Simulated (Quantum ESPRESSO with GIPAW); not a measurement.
# Ge₃N₄: which site gives which ¹⁵N line

Ge₃N₄ in the hexagonal space group P6₃/m. GIPAW with PBEsol, as programmed for Quantum ESPRESSO, gave the shielding tensors, after the atoms had been relaxed in the given cell. No reference is used here: the axis counts from the most shielded site, N(1). The spectrum is drawn from the tensors for spinning at 12.5 kHz in 11.7 T, with lines 1.0 ppm wide; couplings between nuclei are left out.

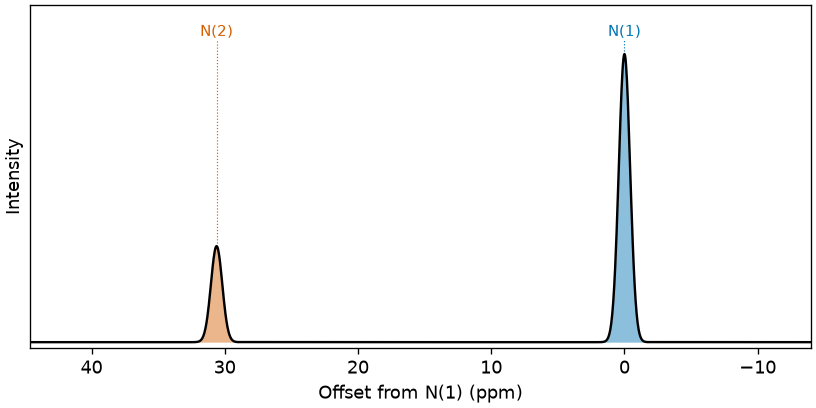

| site | neighbours | atoms in the computed cell | offset (ppm) |
| --- | --- | --- | --- |
| N(2) | three Ge at 1.83 Å | 2 | 30.6 |
| N(1) | three Ge at 1.84 to 1.85 Å | 6 | 0.0 |

Each line's area counts the atoms of its site, here 1 : 3 from left to right. The scale runs to the left, so the line farthest to the right belongs to the most shielded site, N(1). The run says nothing on whether this crystal structure is the stable one.

Measured cost of this study's runs, whether or not they are used above (PBEsol, Ge3N4, 14 atoms, k-mesh 4×4×9, cutoff 55 Ry), all on 8 MPI ranks of Arm Neoverse V1, shared host:

| program | run | wall time |
| --- | --- | --- |
| Quantum ESPRESSO's pw.x | SCF | 94 s |
| Quantum ESPRESSO's gipaw.x | NMR shieldings | 40 min |

Each time is that of one step. Some steps read the files of earlier runs, which need not all be listed here.

[This study's Quantum ESPRESSO runs used a patched development version (8.0dev).]
